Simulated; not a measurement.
# ZnO: scans of the energy surface

This session takes ZnO and sets out to get the zone-centre phonons and trace the energy along mode 4.

Program: an electronic-structure code. Level of theory: DFT PBE, scalar-relativistic, plane waves, PAW. These are calculated values, not measurements.

1 further run of the same task is left out (set aside as unsound or not needed). Runs told in other sessions of the task aren't counted.

### 1 The structure to begin with

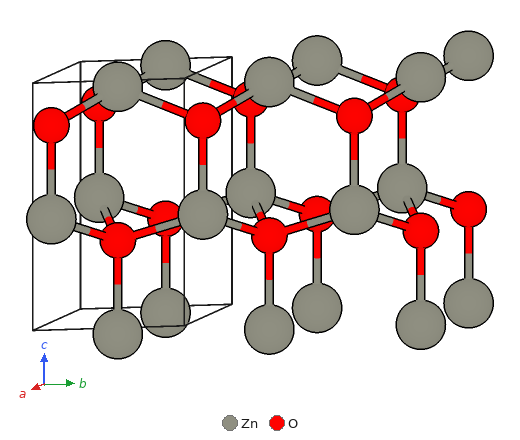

The starting structure, seen slightly off an axis (zinc grey, oxygen red). 2×3×1 cells are drawn. Atoms on the faces are drawn again on the opposite ones.

Coordinates:

```xyz
4
Lattice="3.2795 0.0000 0.0000 -1.6397 2.8401 0.0000 0.0000 0.0000 5.2931" Properties=species:S:1:pos:R:3 pbc="T T T"
Zn    0.0000    1.8934    0.0080
Zn    1.6397    0.9467    2.6545
O     0.0000    1.8934    2.0146
O     1.6397    0.9467    4.6611
```

This cell was relaxed beforehand with the same method: volume 12.33 Å³/atom, gap on the mesh 0.74 eV.

### 2 Zero of energy

The reference gives a free energy of -7773.6931 eV, pressure 0.02 GPa, largest force 0.000 eV/Å and gap on the mesh 0.74 eV. It was computed beforehand with the settings of the runs below.

### 3 Zone-centre phonons by finite displacements

File input.yaml:

```yaml
crystal:
  lattice:
    - [3.2794753211, 0.0, 0.0]
    - [-1.6397376605, 2.8401089392, 0.0]
    - [0.0, 0.0, 5.2931304626]
  atoms:
    - { symbol: Zn, position: [0.3333333333, 0.6666666667, 0.0015026881] }
    - { symbol: Zn, position: [0.6666666667, 0.3333333333, 0.5015026881] }
    - { symbol: O, position: [0.3333333333, 0.6666666667, 0.3805973119] }
    - { symbol: O, position: [0.6666666667, 0.3333333333, 0.8805973119] }
basis:
  ecutwfc: 420
kpoints:
  mp_grid: { grid: [12, 12, 6] }
hamiltonian:
  xc: pbe
scf:
  occupations: { method: gaussian, width: 0.05 }
output:
  eigenvalues: true
phonons:
  method: fd
  supercell: [1, 1, 1]
  amplitude: 0.02
  eigenvectors: true
  dielectric: false
```

On the command line:

```sh
dft run input.yaml --threads 2 --pin off --max-ram 5120MiB --backend cpu --events-out ev --progress --plain --runs-dir out
```

The log of the run, shortened:

```text
Warning: RAYON_NUM_THREADS=2 ignored (pool sized by the plan → 2); use --threads N
[...]
Pseudopotentials: kind: paw
Pseudopotential: Zn, paw, valence charge 12, recommended cutoff 420 eV (normal), Zn.paw
Pseudopotential: O, paw, valence charge 6, recommended cutoff 420 eV (normal), O.paw
Functional definition: PBE
[...]
Crystal: 4 atoms, lattice volume = 49.301 Å³
Basis set: ecut = 420 eV, 989 PW (Γ), exchange–correlation on 48×48×72 points (8 copies of the dense FFT grid, shifted against one another)
Bands: 22, of which v1, the nominal top of the filled ones, is band 18 counted from 1 (17 counted from 0)
Symmetry: 12 space group operations
k-points: 76 of 864 (time reversal used)
[...]
SCF iter   1: F=—  HF=-7773.691492 eV  |F-HF|=—  |Δ(HF+E_count)|=         —  Δρ=6.16e-4  dr2=6.36e-5  ethr=1.77e-3  ⟨swp⟩=5.9  Hψ=7255  notcnv=0
[...]
Symmetry: 2 space group operations
[...]
SCF iter   8: F=-7773.691531 eV  HF=-7773.691531 eV  |F-HF|=9.09e-13  |Δ(HF+E_count)|=  1.04e-10  Δρ=1.31e-7  dr2=1.07e-11  ethr=1.00e-12  ⟨swp⟩=4.0  Hψ=19074  notcnv=0
[...]
SCF converged after 8 iterations
Free energy (F): -7773.693130 eV
[...]
E sigma→0 (E₀):  -7773.693130 eV
Fermi energy:    7.082174 eV
[...]
--- Forces (eV/Å), atoms counted from 1 ---
  atom   1  Zn     0.00000000     0.00000000    -0.00020221
  atom   2  Zn    -0.00000000    -0.00000000    -0.00020221
  atom   3  O     -0.00000000     0.00000000     0.00019941
  atom   4  O      0.00000000    -0.00000000     0.00019941
[...]
--- Band table (eV; the first three rows and the last of 76) ---
  k-point 0: bands = ["-11.0937", "-10.4245", "1.1636", "1.1636", "1.2030", "1.3423", "1.3454", "1.3454", "2.2379", "2.2379", "2.4299", "2.4299", "2.6967", "5.9586", "5.9586", "6.6298", "6.7089", "6.7089", "7.4531", "11.8233", "14.7860", "19.4649"]
[...]
--- Phonons: 4 displaced members + reference (amplitude 0.02 Å, Σ member SCF iterations 35) ---
  symmetry images taken by strict's conditions (phonons.symmetry_images: auto; settled by no image being taken that strict refuses)
  ASR residual: 7.279e-3 → 0.000e0 eV/Å²; symmetrization residual: 7.187e-3 eV/Å²
  largest component of a force at the reference: 2.0e-4 eV/Å
  ASR residual per site (eV/Å²): 7.23e-3 7.23e-3 7.28e-3 7.28e-3
  Γ frequencies (cm⁻¹): 0.00 0.00 0.00 90.66 90.66 244.62 343.41 363.95 363.95 394.21 394.21 508.40
  density of states and harmonic sums: on the 22×22×12 q-mesh, interpolated from the force constants of a 1×1×1 supercell (no non-analytic term)
  largest difference from the sums on the solved wave vectors: F 3.88e-1 eV, S 6.46e-4 and C_V 2.58e-4 eV/K
[...]
```

Wall time 66 s (2 threads of Arm Neoverse V1, shared host); peak memory 0.56 GiB.

The modes, lowest first (cm⁻¹, without the LO–TO term): 1: 0, 2: 0, 3: 0, 4: 91, 5: 91, 6: 245, 7: 343, 8: 364, 9: 364, 10: 394, 11: 394, 12: 508. Three modes near zero are the rigid translations.

### 4 The scan: a frozen normal mode

Mode 4 of the phonon run on this cell, counted from the lowest, is frozen in: each atom moves by x times its row below, so x is the largest displacement.

```
atom      ux      uy     uz
 Zn1  -0.707  -0.707  0.000
 Zn2   0.707   0.707  0.000
  O3   0.566   0.566  0.000
  O4  -0.566  -0.566  0.000
```

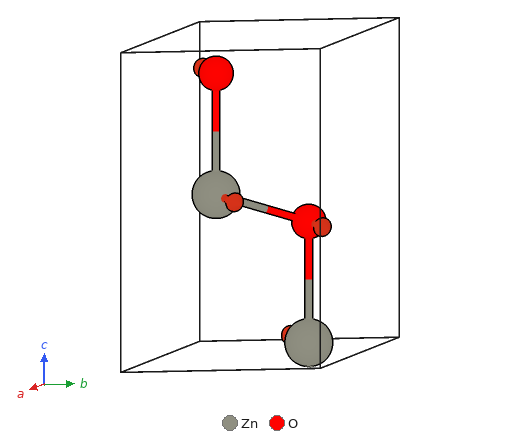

The mode's pattern as arrows, enlarged. Each atom of the cell is drawn once.

### 5 Point x = -0.300 Å

File input.yaml:

```yaml
crystal:
  lattice:
    - [3.2794753211, 0.0, 0.0]
    - [-1.6397376605, 2.8401089392, 0.0]
    - [0.0, 0.0, 5.2931304626]
  atoms:
    - { symbol: Zn, position: [0.4353638378, 0.7413581799, 0.0015026881] }
    - { symbol: Zn, position: [0.5646361622, 0.2586418201, 0.5015026881] }
    - { symbol: O, position: [0.251598227, 0.606832416, 0.3805973119] }
    - { symbol: O, position: [0.748401773, 0.393167584, 0.8805973119] }
basis:
  ecutwfc: 420
kpoints:
  mp_grid: { grid: [12, 12, 6] }
hamiltonian:
  xc: pbe
scf:
  occupations: { method: gaussian, width: 0.05 }
output:
  forces: true
  stress: true
  eigenvalues: true
```

On the command line:

```sh
dft run input.yaml --threads 2 --pin off --max-ram 5120MiB --backend cpu --events-out ev --progress --plain --runs-dir out
```

The log of the run, shortened:

```text
Warning: RAYON_NUM_THREADS=2 ignored (pool sized by the plan → 2); use --threads N
[...]
[... 4 set-up lines as earlier in the session ...]
[...]
Crystal: 4 atoms, lattice volume = 49.301 Å³
Basis set: ecut = 420 eV, 989 PW (Γ), exchange–correlation on 48×48×72 points (8 copies of the dense FFT grid, shifted against one another)
Bands: 22, of which v1, the nominal top of the filled ones, is band 18 counted from 1 (17 counted from 0)
[... 1 set-up line as earlier in the session ...]
Space group: P21 (ITA 4), of the structure as read, at distance tolerance 3.7e-5 Å
k-points: 296 of 864 (time reversal used)
[...]
SCF iter   1: F=—  HF=-7773.474431 eV  |F-HF|=—  |Δ(HF+E_count)|=         —  Δρ=1.17e-3  dr2=3.49e-4  ethr=1.77e-3  ⟨swp⟩=6.1  Hψ=28343  notcnv=0
[...]
SCF converged after 6 iterations
Free energy (F): -7773.475798 eV
[...]
E sigma→0 (E₀):  -7773.475798 eV
Fermi energy:    7.014259 eV
[...]
--- Forces (eV/Å), atoms counted from 1 ---
  atom   1  Zn    -0.34193706    -0.45320223     0.22551237
  atom   2  Zn     0.34193706     0.45320223     0.22551237
  atom   3  O      0.22238293     0.11023942    -0.22550328
  atom   4  O     -0.22238293    -0.11023942    -0.22550328
[...]
--- Stress (GPa, compression-positive) ---
       -1.825052      -1.320750       0.000000
       -1.320749      -0.966301       0.000000
        0.000000       0.000000      -2.343245
  P = ⅓ Tr σ = -1.7115 GPa (-17.115 kbar)
--- Band table (eV; the first three rows and the last of 296) ---
  k-point 0: bands = ["-11.0280", "-10.3282", "0.9684", "1.0532", "1.1873", "1.3289", "1.3899", "1.4667", "2.0597", "2.1949", "2.2980", "2.3704", "2.7555", "5.9000", "6.1460", "6.5505", "6.6321", "6.6676", "7.3609", "11.8374", "14.2944", "18.8045"]
[...]
```

Run time: 16 s. Hardware: 2 threads of Arm Neoverse V1, shared host; peak memory 0.56 GiB.

### 6 Point x = 0.225 Å

File input.yaml:

```yaml
crystal:
  lattice:
    - [3.2794753211, 0.0, 0.0]
    - [-1.6397376605, 2.8401089392, 0.0]
    - [0.0, 0.0, 5.2931304626]
  atoms:
    - { symbol: Zn, position: [0.256810455, 0.6106480318, 0.0015026881] }
    - { symbol: Zn, position: [0.743189545, 0.3893519682, 0.5015026881] }
    - { symbol: O, position: [0.3946346631, 0.7115423546, 0.3805973119] }
    - { symbol: O, position: [0.6053653369, 0.2884576454, 0.8805973119] }
basis:
  ecutwfc: 420
kpoints:
  mp_grid: { grid: [12, 12, 6] }
hamiltonian:
  xc: pbe
scf:
  occupations: { method: gaussian, width: 0.05 }
output:
  forces: true
  stress: true
  eigenvalues: true
```

On the command line:

```sh
dft run input.yaml --threads 2 --pin off --max-ram 5120MiB --backend cpu --events-out ev --progress --plain --runs-dir out
```

The log of the run, shortened:

```text
[...]
SCF converged after 6 iterations
Free energy (F): -7773.570437 eV
[...]
E sigma→0 (E₀):  -7773.570437 eV
Fermi energy:    7.030842 eV
[...]
--- Forces (eV/Å), atoms counted from 1 ---
  atom   1  Zn     0.39400269     0.33141993     0.14878681
  atom   2  Zn    -0.39400269    -0.33141993     0.14878681
  atom   3  O     -0.01756614    -0.07869991    -0.14878812
  atom   4  O      0.01756614     0.07869991    -0.14878812
[...]
--- Stress (GPa, compression-positive) ---
       -0.434865      -0.125651       0.000000
       -0.125651      -1.153429       0.000000
        0.000000       0.000000      -1.635884
  P = ⅓ Tr σ = -1.0747 GPa (-10.747 kbar)
--- Band table (eV; the first three rows and the last of 296) ---
  k-point 0: bands = ["-11.0574", "-10.3726", "0.9860", "1.0760", "1.2542", "1.2545", "1.3715", "1.4810", "2.1294", "2.2621", "2.2700", "2.3678", "2.7109", "5.8714", "6.1067", "6.6185", "6.6343", "6.6625", "7.3991", "11.8152", "14.5159", "18.6482"]
[...]
```

Run time: 17 s. Hardware: 2 threads of Arm Neoverse V1, shared host; peak memory 0.56 GiB.

### 7 x = -0.150 Å

File input.yaml:

```yaml
crystal:
  lattice:
    - [3.2794753211, 0.0, 0.0]
    - [-1.6397376605, 2.8401089392, 0.0]
    - [0.0, 0.0, 5.2931304626]
  atoms:
    - { symbol: Zn, position: [0.3843485856, 0.7040124233, 0.0015026881] }
    - { symbol: Zn, position: [0.6156514144, 0.2959875767, 0.5015026881] }
    - { symbol: O, position: [0.2924657801, 0.6367495414, 0.3805973119] }
    - { symbol: O, position: [0.7075342199, 0.3632504586, 0.8805973119] }
basis:
  ecutwfc: 420
kpoints:
  mp_grid: { grid: [12, 12, 6] }
hamiltonian:
  xc: pbe
scf:
  occupations: { method: gaussian, width: 0.05 }
output:
  forces: true
  stress: true
  eigenvalues: true
```

On the command line:

```sh
dft run input.yaml --threads 2 --pin off --max-ram 5120MiB --backend cpu --events-out ev --progress --plain --runs-dir out
```

The log of the run, shortened:

```text
[...]
SCF converged after 7 iterations
Free energy (F): -7773.640837 eV
[...]
E sigma→0 (E₀):  -7773.640837 eV
Fermi energy:    7.067799 eV
[...]
--- Forces (eV/Å), atoms counted from 1 ---
  atom   1  Zn    -0.18855551    -0.21575253     0.07415696
  atom   2  Zn     0.18855551     0.21575253     0.07415696
  atom   3  O      0.07381361     0.04708150    -0.07416075
  atom   4  O     -0.07381361    -0.04708150    -0.07416075
[...]
--- Stress (GPa, compression-positive) ---
       -0.577745      -0.444662       0.000000
       -0.444662      -0.103457       0.000000
        0.000000       0.000000      -0.824579
  P = ⅓ Tr σ = -0.5019 GPa (-5.019 kbar)
--- Band table (eV; the first three rows and the last of 296) ---
  k-point 0: bands = ["-11.0765", "-10.3991", "1.0634", "1.1317", "1.2075", "1.3432", "1.3677", "1.4038", "2.1626", "2.2865", "2.3385", "2.4362", "2.7037", "5.8989", "6.0502", "6.6294", "6.6530", "6.7082", "7.4274", "11.8241", "14.6490", "19.0000"]
[...]
```

Wall time 19 s (2 threads of Arm Neoverse V1, shared host); peak memory 0.56 GiB.

### 8 At x = 0.075 Å

File input.yaml:

```yaml
crystal:
  lattice:
    - [3.2794753211, 0.0, 0.0]
    - [-1.6397376605, 2.8401089392, 0.0]
    - [0.0, 0.0, 5.2931304626]
  atoms:
    - { symbol: Zn, position: [0.3078257072, 0.6479937884, 0.0015026881] }
    - { symbol: Zn, position: [0.6921742928, 0.3520062116, 0.5015026881] }
    - { symbol: O, position: [0.3537671099, 0.6816252293, 0.3805973119] }
    - { symbol: O, position: [0.6462328901, 0.3183747707, 0.8805973119] }
basis:
  ecutwfc: 420
kpoints:
  mp_grid: { grid: [12, 12, 6] }
hamiltonian:
  xc: pbe
scf:
  occupations: { method: gaussian, width: 0.05 }
output:
  forces: true
  stress: true
  eigenvalues: true
```

On the command line:

```sh
dft run input.yaml --threads 2 --pin off --max-ram 5120MiB --backend cpu --events-out ev --progress --plain --runs-dir out
```

The log of the run, shortened:

```text
[...]
SCF converged after 6 iterations
Free energy (F): -7773.680116 eV
[...]
E sigma→0 (E₀):  -7773.680116 eV
Fermi energy:    7.077784 eV
[...]
--- Forces (eV/Å), atoms counted from 1 ---
  atom   1  Zn     0.11241279     0.10567579     0.01979205
  atom   2  Zn    -0.11241279    -0.10567579     0.01979205
  atom   3  O     -0.01492611    -0.02152915    -0.01980587
  atom   4  O      0.01492611     0.02152915    -0.01980587
[...]
--- Stress (GPa, compression-positive) ---
        0.040710       0.068739       0.000000
        0.068739      -0.199859       0.000000
        0.000000       0.000000      -0.208051
  P = ⅓ Tr σ = -0.1224 GPa (-1.224 kbar)
--- Band table (eV; the first three rows and the last of 296) ---
  k-point 0: bands = ["-11.0895", "-10.4183", "1.1096", "1.1805", "1.2052", "1.3207", "1.3480", "1.3860", "2.2086", "2.2593", "2.3962", "2.4395", "2.6974", "5.9205", "6.0038", "6.6300", "6.6934", "6.7090", "7.4466", "11.8227", "14.7523", "19.1709"]
[...]
```

It took 16 s on 2 threads of Arm Neoverse V1, shared host; peak memory 0.56 GiB.

### 9 x = 0.300 Å

File input.yaml:

```yaml
crystal:
  lattice:
    - [3.2794753211, 0.0, 0.0]
    - [-1.6397376605, 2.8401089392, 0.0]
    - [0.0, 0.0, 5.2931304626]
  atoms:
    - { symbol: Zn, position: [0.2313028288, 0.5919751535, 0.0015026881] }
    - { symbol: Zn, position: [0.7686971712, 0.4080248465, 0.5015026881] }
    - { symbol: O, position: [0.4150684397, 0.7265009173, 0.3805973119] }
    - { symbol: O, position: [0.5849315603, 0.2734990827, 0.8805973119] }
basis:
  ecutwfc: 420
kpoints:
  mp_grid: { grid: [12, 12, 6] }
hamiltonian:
  xc: pbe
scf:
  occupations: { method: gaussian, width: 0.05 }
output:
  forces: true
  stress: true
  eigenvalues: true
```

On the command line:

```sh
dft run input.yaml --threads 2 --pin off --max-ram 5120MiB --backend cpu --events-out ev --progress --plain --runs-dir out
```

The log of the run, shortened:

```text
Warning: RAYON_NUM_THREADS=2 ignored (pool sized by the plan → 2); use --threads N
[...]
[... 4 set-up lines as earlier in the session ...]
[...]
Crystal: 4 atoms, lattice volume = 49.301 Å³
Basis set: ecut = 420 eV, 989 PW (Γ), exchange–correlation on 48×48×72 points (8 copies of the dense FFT grid, shifted against one another)
Bands: 22, of which v1, the nominal top of the filled ones, is band 18 counted from 1 (17 counted from 0)
[... 2 set-up lines as earlier in the session ...]
k-points: 296 of 864 (time reversal used)
[...]
SCF iter   1: F=—  HF=-7773.467894 eV  |F-HF|=—  |Δ(HF+E_count)|=         —  Δρ=1.13e-3  dr2=2.89e-4  ethr=1.77e-3  ⟨swp⟩=6.1  Hψ=28526  notcnv=0
[...]
SCF converged after 7 iterations
Free energy (F): -7773.469275 eV
[...]
E sigma→0 (E₀):  -7773.469275 eV
Fermi energy:    7.001738 eV
[...]
--- Forces (eV/Å), atoms counted from 1 ---
  atom   1  Zn     0.56402244     0.45028103     0.22485718
  atom   2  Zn    -0.56402244    -0.45028103     0.22485718
  atom   3  O     -0.00136616    -0.11257484    -0.22485774
  atom   4  O      0.00136616     0.11257484    -0.22485774
[...]
--- Stress (GPa, compression-positive) ---
       -0.937729      -0.401590       0.000000
       -0.401590      -1.914535       0.000000
        0.000000       0.000000      -2.353537
  P = ⅓ Tr σ = -1.7353 GPa (-17.353 kbar)
--- Band table (eV; the first three rows and the last of 296) ---
  k-point 0: bands = ["-11.0317", "-10.3374", "0.9314", "1.0153", "1.2123", "1.2608", "1.3761", "1.4991", "2.0775", "2.1816", "2.2412", "2.2897", "2.7334", "5.8646", "6.1585", "6.5451", "6.6372", "6.6379", "7.3635", "11.8070", "14.3422", "18.4248"]
[...]
```

Wall time 19 s (2 threads of Arm Neoverse V1, shared host); peak memory 0.56 GiB.

(Continued in part 2 of 2.)
